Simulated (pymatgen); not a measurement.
# CaB₂C₂: X-ray and neutron lines compared

CaB₂C₂ (space group I4/mcm, No. 140), a = 5.348 Å and c = 7.408 Å (computed by DFT). Both patterns were computed from this one structure by kinematic theory, for Cu Kα₁ radiation (1.5406 Å) and neutrons of 1.594 Å (nuclear scattering alone). The axis d doesn’t depend on the wavelength, so lines of the same planes stand at the same place.

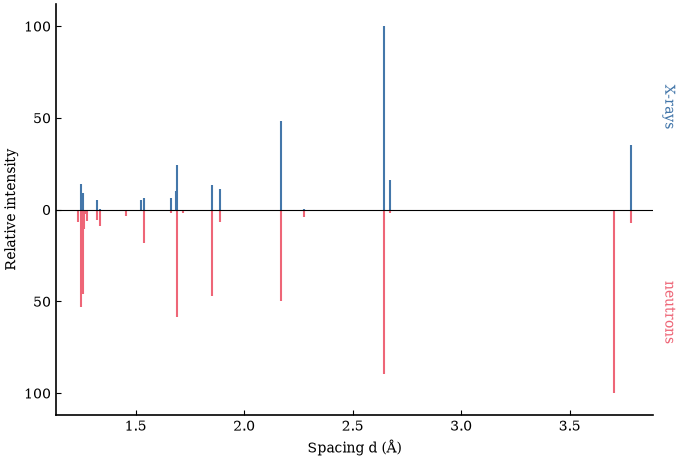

In the range that both cover, (112) (d = 2.646 Å) is the strongest line with X-rays and (002) (d = 3.704 Å) with neutrons. (314) goes from 14 % with X-rays to 53 % with neutrons. (110) goes from 35 % with X-rays to 7 % with neutrons. X-rays scatter from electrons, so Ca with 20 of them outweighs B with 5, and the atoms' scattering falls off towards small d. Neutrons scatter from nuclei, without such a fall-off, and with scattering lengths that have nothing to do with the number of electrons: 4.7 fm for Ca, 6.6 fm for C and 5.3 fm for B. The X-ray pattern was computed with B factors of 0.8 to 1.3 Å², the neutron pattern with B factors of 1.8 to 2.5 Å². Both patterns are scaled to their strongest line in the range shown; lines under about 0.5 % are missing. The run says nothing on whether this crystal structure is the stable one.

Measured cost of the runs behind these results (pymatgen, CaB2C2), all on 1 thread of Arm Neoverse V2, shared host:

| run | wall time |
| --- | --- |
| X-ray powder pattern | 1.3 s |
| neutron powder pattern | 1.3 s |
